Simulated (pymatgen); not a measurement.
# TiBr₃: X-ray and neutron lines compared

TiBr₃, trigonal, space group R3̄ (No. 148), a = 6.478 Å and c = 18.632 Å. Both patterns were computed from this one structure by kinematic theory, for Co Kα₁ radiation (1.7890 Å) and neutrons of 1.225 Å (nuclear scattering alone). The axis Q = 4π sin θ/λ doesn’t depend on the wavelength, so lines of the same planes stand at the same place.

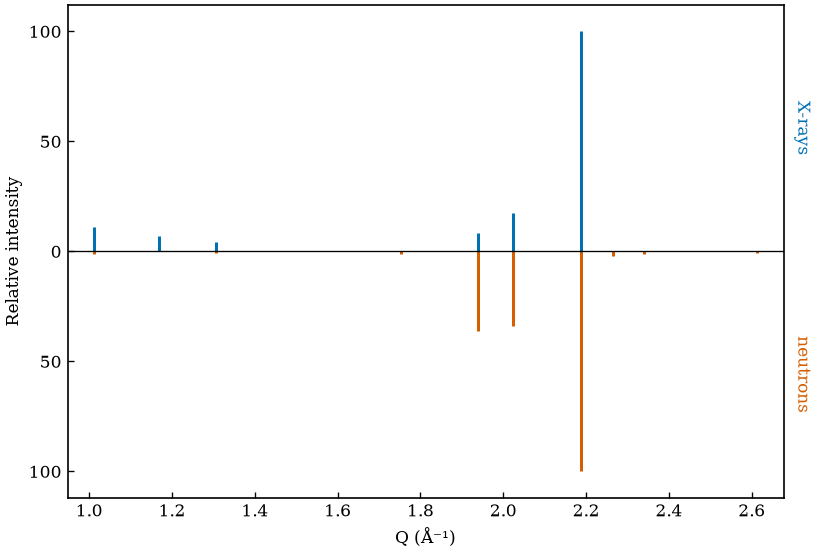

(113), at d = 2.872 Å, is the strongest line with both in the range shown. (110) goes from 8 % with X-rays to 36 % with neutrons. X-rays scatter from electrons, so Br with 35 of them outweighs Ti with 22, and the atoms' scattering falls off towards high Q. Neutrons scatter from nuclei, without such a fall-off, and with scattering lengths that have nothing to do with the number of electrons: 6.8 fm for Br and −3.4 fm for Ti. The negative sign of Ti means a phase opposite to that of the other nuclei. The X-ray pattern was computed with B factors of 0.4 to 0.5 Å², the neutron pattern with B factors of 0.8 to 0.9 Å². Both patterns are scaled to their strongest line in the range shown; lines under about 2 % are missing.

Run times and hardware (pymatgen, TiBr3), all on 1 thread of Arm Neoverse V1, shared host:

| run | wall time |
| --- | --- |
| X-ray powder pattern | 1.5 s |
| neutron powder pattern | 1.6 s |
